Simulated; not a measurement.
ThPt₂B₂C: geometry relaxation (part 1 of 2)

System: ThPt₂B₂C (I4/mmm, 6 atoms in the cell).
Method: DFT PBE, scalar-relativistic, plane waves, PAW, no spin polarisation.

The structure derives from a Materials Project entry. Figures and captions count atoms from 1; the log counts them from 0 in places.

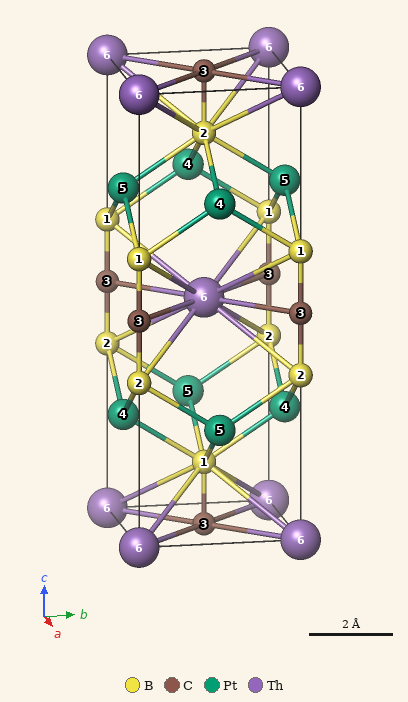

Fig. 1: The input geometry (ball-and-stick view of the cell 2 times as large as that of the calculation, set on its symmetry axes, seen slightly off an axis; atoms are numbered from 1 in the order of the input).

Input:
```yaml
crystal:
  lattice:
    - [-1.9827318437, 1.9827318437, 5.6291575325]
    - [1.9827318437, -1.9827318437, 5.6291575325]
    - [1.9827318437, 1.9827318437, -5.6291575325]
  atoms:
    - { symbol: B, position: [0.636772, 0.636772, 0.0] }
    - { symbol: B, position: [0.363228, 0.363228, 0.0] }
    - { symbol: C, position: [0.5, 0.5, 0.0] }
    - { symbol: Pt, position: [0.25, 0.75, 0.5] }
    - { symbol: Pt, position: [0.75, 0.25, 0.5] }
    - { symbol: Th, position: [0.0, 0.0, 0.0] }
basis:
  ecutwfc: 420
  ecutrho_ratio: 4
kpoints:
  mp_grid: { grid: [6, 6, 6] }
hamiltonian:
  xc: pbe
scf:
  occupations: { method: gaussian, width: 0.05 }
output:
  forces: true
  stress: true
  eigenvalues: true
relax:
  f_tol: 0.04
  max_steps: 40
  cell: { stress_tol: 0.4, fix: [volume] }
```

Machine: 8 threads of Arm Neoverse V1, 24 GiB of memory available, shared host.

Launched with:
```bash
dft run input.yaml --threads 8 --pin off --max-ram 12288MiB --backend cpu --events-out ev --progress --plain --runs-dir out
```

Output:
```
basis.fft_grid_basis auto: the FFT boxes are laid along the combinations [[1, 0, 1], [0, 1, 1], [0, 0, 1]] of the cell's own vectors, 3.965, 3.965 and 6.289 Å long. The dense box has 27×27×45 points. Along the cell's own vectors, as sized, it would have 45×45×45, 2.78 times as many. Of the 16 symmetry operations that the crystal satisfies within crystal.symmetry.tolerance (time reversal apart; of a slab, those that keep its plane) the dense box along the cell's own vectors carries 16, and the one as laid loses 12 of those. basis.fft_grid_basis: typed keeps the cell's own vectors: state it where this run's energies or levels are differenced outside the engine with another run's, or held beside a run that keeps those vectors.
Engine: dft, aarch64-unknown-linux-gnu
Pseudopotentials: kind: paw
Pseudopotential: B, paw, valence charge 3, recommended cutoff 420 eV (normal), B.paw
Pseudopotential: C, paw, valence charge 4, recommended cutoff 420 eV (normal), C.paw
Pseudopotential: Pt, paw, valence charge 18, recommended cutoff 420 eV (normal), Pt.paw
Pseudopotential: Th, paw, valence charge 12, recommended cutoff 420 eV (normal), Th.paw
Functional definition: PBE
  parameter kappa = 0.804
  parameter beta = 0.06672455060314922
  exchange = pbe_x(kappa = kappa, mu = beta*pi^2/3)
  correlation = pbe_c(beta = beta)
Crystal: 6 atoms, lattice volume = 88.518 Å³
Basis set: ecut = 420 eV, 1711 PW (Γ), FFT grids on a1+a3, a2+a3, a3, exchange–correlation on 54×54×90 points (8 copies of the dense FFT grid, shifted against one another)
Bands: 35, of which v1, the nominal top of the filled ones, is band 29 counted from 1 (28 counted from 0)
Symmetry: 16 space group operations
Space group: I4/mmm (ITA 139), of the structure as read, at distance tolerance 4.5e-5 Å
k-points: 30 of 216
Non-local potential: B, projectors of the file, l = 0: 2, l = 1: 2, l = 2: 1
Non-local potential: C, projectors of the file, l = 0: 2, l = 1: 2, l = 2: 1
Non-local potential: Pt, projectors of the file, l = 0: 3, l = 1: 2, l = 2: 2, l = 3: 1
Non-local potential: Th, projectors of the file, l = 0: 3, l = 1: 2, l = 2: 2, l = 3: 3
PAW form: soft (Blöchl's): semilocal exchange-correlation on the pseudo side does not see the compensation charge
PAW one-centre angular grid: B, 110 points (default); XC on 64 Gauss nodes
PAW one-centre angular grid: C, 110 points (default); XC on 64 Gauss nodes
PAW one-centre angular grid: Pt, 590 points (default); XC on 64 Gauss nodes
PAW one-centre angular grid: Th, 590 points (default); XC on 64 Gauss nodes
Initial density: superposition of atomic densities (neutral atoms: chi_scale 0, normalization atom), corrected by the library's trained network
Initial wavefunctions: pseudopotential atomic-orbital guess
Functional: x = pbe(κ = 0.804, μ = 0.2195149727645171), c = pbe(β = 0.06672455060314922)
SCF iter   1: F=—  HF=-38845.844842 eV  |F-HF|=—  |Δ(HF+E_count)|=         —  Δρ=4.50e-3  dr2=9.22e-3  ethr=1.77e-3  ⟨swp⟩=5.0  Hψ=3773  notcnv=0
preconditioner: auto → Kerker (q_TF=auto, 2.543 Å⁻¹)  [metal: Δε(μ)=0.046 eV  Ē_g=8.152 eV  σ=0.050 eV  W_gap=0.49  n_scr=32 (ndim 8)  ℏωp=25.0 eV  f_vac=0.000  D(μ)=3.86/eV (n_scr^D=32)]
SCF iter   2: F=—  HF=-38845.846156 eV  |F-HF|=—  |Δ(HF+E_count)|=   1.31e-3  Δρ=2.52e-3  dr2=2.88e-3  ethr=1.59e-5  ⟨swp⟩=2.1  Hψ=1796  notcnv=0
SCF iter   3: F=—  HF=-38845.846639 eV  |F-HF|=—  |Δ(HF+E_count)|=   4.82e-4  Δρ=7.31e-4  dr2=5.38e-4  ethr=4.97e-6  ⟨swp⟩=2.2  Hψ=1562  notcnv=0  defer=2
SCF iter   4: F=—  HF=-38845.846590 eV  |F-HF|=—  |Δ(HF+E_count)|=   4.85e-5  Δρ=1.77e-4  dr2=2.13e-5  ethr=9.27e-7  ⟨swp⟩=2.1  Hψ=1423  notcnv=0  defer=2
SCF iter   5: F=—  HF=-38845.846594 eV  |F-HF|=—  |Δ(HF+E_count)|=   3.47e-6  Δρ=4.43e-5  dr2=2.15e-6  ethr=3.67e-8  ⟨swp⟩=2.0  Hψ=1470  notcnv=0  defer=2
SCF iter   6: F=—  HF=-38845.846594 eV  |F-HF|=—  |Δ(HF+E_count)|=   3.31e-8  Δρ=1.50e-5  dr2=2.70e-7  ethr=3.71e-9  ⟨swp⟩=2.0  Hψ=1505  notcnv=0  defer=1
SCF iter   7: F=-38845.846594 eV  HF=-38845.846594 eV  |F-HF|=8.64e-9  |Δ(HF+E_count)|=   2.44e-9  Δρ=4.03e-6  dr2=1.62e-8  ethr=1.72e-10  ⟨swp⟩=8.9  Hψ=4253  notcnv=0
SCF 1 converged in 7 iterations: F = -38845.846594 eV  dr2 = 1.62e-8
  greatest PAW one-centre occupation: 1.000 electrons in one spin orbital (limit 2), on the Pt atom at site 4 (counted from 0), in its partial waves of l = 0
relax step   1: F+E_penalty+E_count = -38845.84659372 eV  Δ(F+E_penalty+E_count) = +0.000e0 eV  max|allowed force component| = 4.273e-1 eV/Å  Δτ_max = 0.0000 Å  P = -16.929 GPa  Ω = 88.518 Å³  fix = [volume]  reactions: volume -16.929 GPa  (7 SCF iters, dr2 threshold 1.00e-7 eV, accepted)
Basis set: ecut = 420 eV, 1719 PW (Γ), FFT grids on a1+a3, a2+a3, a3, exchange–correlation on 54×54×90 points (8 copies of the dense FFT grid, shifted against one another)
Initial density: handed on by an earlier stage of this run
Initial wavefunctions: those handed on with the density
iter 1 solved again at ethr=2.88e-6 eV; its pass at ethr=3.10e-3 eV (dr2=1.67e-3 eV) is discarded
SCF iter   1: F=—  HF=-38845.853732 eV  |F-HF|=—  |Δ(HF+E_count)|=         —  Δρ=1.46e-3  dr2=1.81e-3  ethr=2.88e-6  ⟨swp⟩=3.0  Hψ=5395  notcnv=0
preconditioner: auto → Kerker (q_TF=auto, 2.543 Å⁻¹)  [metal: Δε(μ)=0.014 eV  Ē_g=8.170 eV  σ=0.050 eV  W_gap=0.16  n_scr=32 (ndim 8)  ℏωp=25.0 eV  f_vac=0.000  D(μ)=4.40/eV (n_scr^D=32)]
SCF iter   2: F=—  HF=-38845.853347 eV  |F-HF|=—  |Δ(HF+E_count)|=   3.85e-4  Δρ=7.20e-4  dr2=3.49e-4  ethr=2.88e-6  ⟨swp⟩=2.0  Hψ=1544  notcnv=0
SCF iter   3: F=—  HF=-38845.853245 eV  |F-HF|=—  |Δ(HF+E_count)|=   1.02e-4  Δρ=1.67e-4  dr2=2.49e-5  ethr=6.02e-7  ⟨swp⟩=2.0  Hψ=1459  notcnv=0
SCF iter   4: F=—  HF=-38845.853239 eV  |F-HF|=—  |Δ(HF+E_count)|=   6.21e-6  Δρ=4.62e-5  dr2=2.21e-6  ethr=4.30e-8  ⟨swp⟩=2.0  Hψ=1552  notcnv=0
SCF iter   5: F=—  HF=-38845.853239 eV  |F-HF|=—  |Δ(HF+E_count)|=   1.51e-7  Δρ=2.06e-5  dr2=6.20e-7  ethr=1.03e-9  ⟨swp⟩=6.6  Hψ=4276  notcnv=0
SCF iter   6: F=-38845.853238 eV  HF=-38845.853238 eV  |F-HF|=5.20e-8  |Δ(HF+E_count)|=   3.77e-8  Δρ=7.67e-6  dr2=8.51e-8  ethr=1.03e-9  ⟨swp⟩=4.0  Hψ=3110  notcnv=0
SCF 2 converged in 6 iterations: F = -38845.853238 eV  dr2 = 8.51e-8
relax step   2: F+E_penalty+E_count = -38845.85323843 eV  Δ(F+E_penalty+E_count) = -6.645e-3 eV  max|allowed force component| = 2.688e-1 eV/Å  Δτ_max = 0.0048 Å  P = -16.766 GPa  Ω = 88.518 Å³  energy of the carried Pulay correction = +2.588e-17 eV  fix = [volume]  reactions: volume -16.766 GPa  (6 SCF iters, dr2 threshold 6.00e-7 eV, accepted)
iter 1 solved again at ethr=1.49e-5 eV; its pass at ethr=3.10e-3 eV (dr2=8.66e-3 eV) is discarded
SCF iter   1: F=—  HF=-38845.858436 eV  |F-HF|=—  |Δ(HF+E_count)|=         —  Δρ=2.92e-3  dr2=8.69e-3  ethr=1.49e-5  ⟨swp⟩=1.1  Hψ=4227  notcnv=0
preconditioner: auto → Kerker (q_TF=auto, 2.543 Å⁻¹)  [metal: Δε(μ)=0.013 eV  Ē_g=8.165 eV  σ=0.050 eV  W_gap=0.14  n_scr=32 (ndim 8)  ℏωp=25.0 eV  f_vac=0.000  D(μ)=4.80/eV (n_scr^D=32)]
SCF iter   2: F=—  HF=-38845.856656 eV  |F-HF|=—  |Δ(HF+E_count)|=   1.78e-3  Δρ=1.20e-3  dr2=1.03e-3  ethr=1.49e-5  ⟨swp⟩=2.0  Hψ=1557  notcnv=0
SCF iter   3: F=—  HF=-38845.856408 eV  |F-HF|=—  |Δ(HF+E_count)|=   2.48e-4  Δρ=3.27e-4  dr2=7.76e-5  ethr=1.77e-6  ⟨swp⟩=2.0  Hψ=1556  notcnv=0
SCF iter   4: F=—  HF=-38845.856397 eV  |F-HF|=—  |Δ(HF+E_count)|=   1.12e-5  Δρ=5.59e-5  dr2=3.89e-6  ethr=1.34e-7  ⟨swp⟩=2.0  Hψ=1598  notcnv=0
SCF iter   5: F=—  HF=-38845.856396 eV  |F-HF|=—  |Δ(HF+E_count)|=   4.48e-7  Δρ=3.25e-5  dr2=2.48e-6  ethr=1.03e-9  ⟨swp⟩=7.1  Hψ=4658  notcnv=0
SCF iter   6: F=-38845.856396 eV  HF=-38845.856396 eV  |F-HF|=4.83e-8  |Δ(HF+E_count)|=   2.87e-7  Δρ=8.44e-6  dr2=8.49e-8  ethr=1.03e-9  ⟨swp⟩=3.0  Hψ=3827  notcnv=0
SCF 3 converged in 6 iterations: F = -38845.856396 eV  dr2 = 8.49e-8
relax step   3: F+E_penalty+E_count = -38845.85639589 eV  Δ(F+E_penalty+E_count) = -3.157e-3 eV  max|allowed force component| = 5.971e-2 eV/Å  Δτ_max = 0.0154 Å  P = -16.441 GPa  Ω = 88.518 Å³  energy of the carried Pulay correction = -1.294e-17 eV  fix = [volume]  reactions: volume -16.441 GPa  (6 SCF iters, dr2 threshold 6.00e-7 eV, accepted)
iter 1 solved again at ethr=9.32e-7 eV; its pass at ethr=3.10e-3 eV (dr2=5.40e-4 eV) is discarded
SCF iter   1: F=—  HF=-38845.856747 eV  |F-HF|=—  |Δ(HF+E_count)|=         —  Δρ=6.97e-4  dr2=5.02e-4  ethr=9.32e-7  ⟨swp⟩=2.0  Hψ=4990  notcnv=0
preconditioner: auto → Kerker (q_TF=auto, 2.543 Å⁻¹)  [metal: Δε(μ)=0.012 eV  Ē_g=8.146 eV  σ=0.050 eV  W_gap=0.14  n_scr=32 (ndim 8)  ℏωp=25.0 eV  f_vac=0.000  D(μ)=4.66/eV (n_scr^D=32)]
SCF iter   2: F=—  HF=-38845.856653 eV  |F-HF|=—  |Δ(HF+E_count)|=   9.37e-5  Δρ=2.57e-4  dr2=4.51e-5  ethr=8.66e-7  ⟨swp⟩=2.0  Hψ=1557  notcnv=0
SCF iter   3: F=—  HF=-38845.856647 eV  |F-HF|=—  |Δ(HF+E_count)|=   6.09e-6  Δρ=8.37e-5  dr2=4.30e-6  ethr=7.78e-8  ⟨swp⟩=2.0  Hψ=1554  notcnv=0
SCF iter   4: F=—  HF=-38845.856646 eV  |F-HF|=—  |Δ(HF+E_count)|=   3.94e-7  Δρ=1.35e-5  dr2=2.48e-7  ethr=7.41e-9  ⟨swp⟩=2.7  Hψ=1674  notcnv=0
SCF iter   5: F=-38845.856646 eV  HF=-38845.856646 eV  |F-HF|=1.11e-7  |Δ(HF+E_count)|=   2.57e-8  Δρ=7.92e-6  dr2=1.32e-7  ethr=3.84e-10  ⟨swp⟩=4.8  Hψ=3616  notcnv=0
SCF 4 converged in 5 iterations: F = -38845.856646 eV  dr2 = 1.32e-7
relax step   4: F+E_penalty+E_count = -38845.85664624 eV  Δ(F+E_penalty+E_count) = -2.503e-4 eV  max|allowed force component| = 1.118e-3 eV/Å  Δτ_max = 0.0042 Å  P = -16.496 GPa  Ω = 88.518 Å³  energy of the carried Pulay correction = -3.881e-17 eV  fix = [volume]  reactions: volume -16.496 GPa  (5 SCF iters, dr2 threshold 2.23e-7 eV, accepted)
Initial wavefunctions: pseudopotential atomic-orbital guess (no wavefunctions were taken with the density)
iter 1 solved again at ethr=6.34e-8 eV; its pass at ethr=3.10e-3 eV (dr2=3.68e-5 eV) is discarded
SCF iter   1: F=—  HF=-38845.856632 eV  |F-HF|=—  |Δ(HF+E_count)|=         —  Δρ=2.10e-5  dr2=1.51e-7  ethr=6.34e-8  ⟨swp⟩=4.1  Hψ=6876  notcnv=0
preconditioner: auto → Kerker (q_TF=auto, 2.543 Å⁻¹)  [metal: Δε(μ)=0.015 eV  Ē_g=8.151 eV  σ=0.050 eV  W_gap=0.17  n_scr=32 (ndim 8)  ℏωp=25.0 eV  f_vac=0.000  D(μ)=4.70/eV (n_scr^D=32)]
SCF iter   2: F=—  HF=-38845.856635 eV  |F-HF|=—  |Δ(HF+E_count)|=   2.31e-6  Δρ=1.05e-5  dr2=2.17e-8  ethr=2.61e-10  ⟨swp⟩=2.3  Hψ=1872  notcnv=0
SCF iter   3: F=—  HF=-38845.856635 eV  |F-HF|=—  |Δ(HF+E_count)|=   1.99e-7  Δρ=3.77e-6  dr2=9.04e-9  ethr=6.62e-12  ⟨swp⟩=7.4  Hψ=4600  notcnv=0
SCF iter   4: F=-38845.856635 eV  HF=-38845.856635 eV  |F-HF|=1.80e-9  |Δ(HF+E_count)|=   1.92e-8  Δρ=1.06e-6  dr2=6.40e-10  ethr=6.62e-12  ⟨swp⟩=4.1  Hψ=3225  notcnv=0
SCF 5 converged in 4 iterations: F = -38845.856635 eV  dr2 = 6.40e-10
relax step   5: F+E_penalty+E_count = -38845.85663479 eV  Δ(F+E_penalty+E_count) = +1.145e-5 eV  max|allowed force component| = 1.340e-3 eV/Å  Δτ_max = 0.0000 Å  P = -16.496 GPa  Ω = 88.518 Å³  fix = [volume]  reactions: volume -16.496 GPa  stress off target by 4.48e-2 GPa on what of the cell is left free  SCF on the basis re-selected at this cell (its energy is not comparable with the rows above)  (4 SCF iters)
```

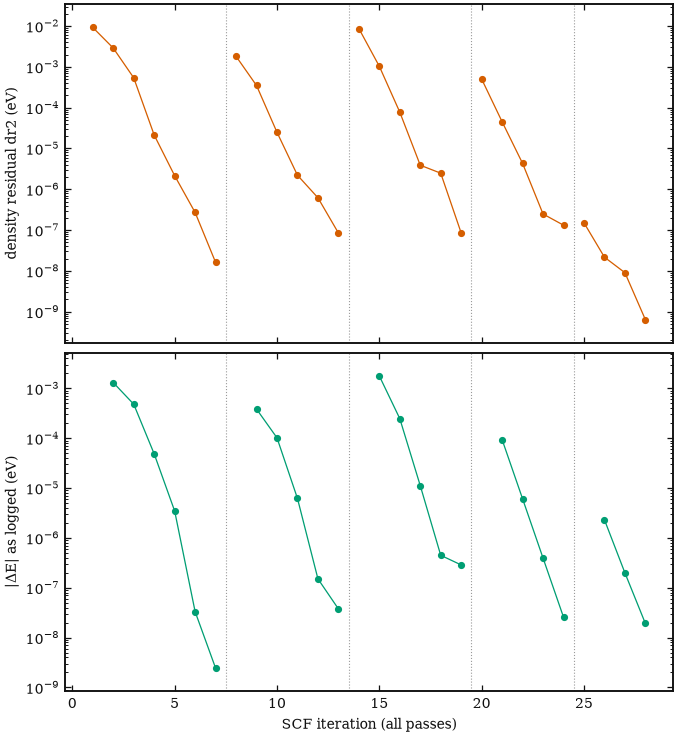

Fig. 2: Convergence of the self-consistent field: density residual dr2 and size of the energy change against the SCF iteration. The dotted lines part the SCF passes of the relaxation: geometry steps, rejected trials and re-solves on a re-selected basis. The 5 passes take 4 to 7 iterations each, 28 in all.

Time and hardware: the PBE fixed-volume relaxation behind this (6 atoms in its input) took 5.2 s on 8 threads of Arm Neoverse V1. The machine was shared, so the time is rough. The program was a development build.
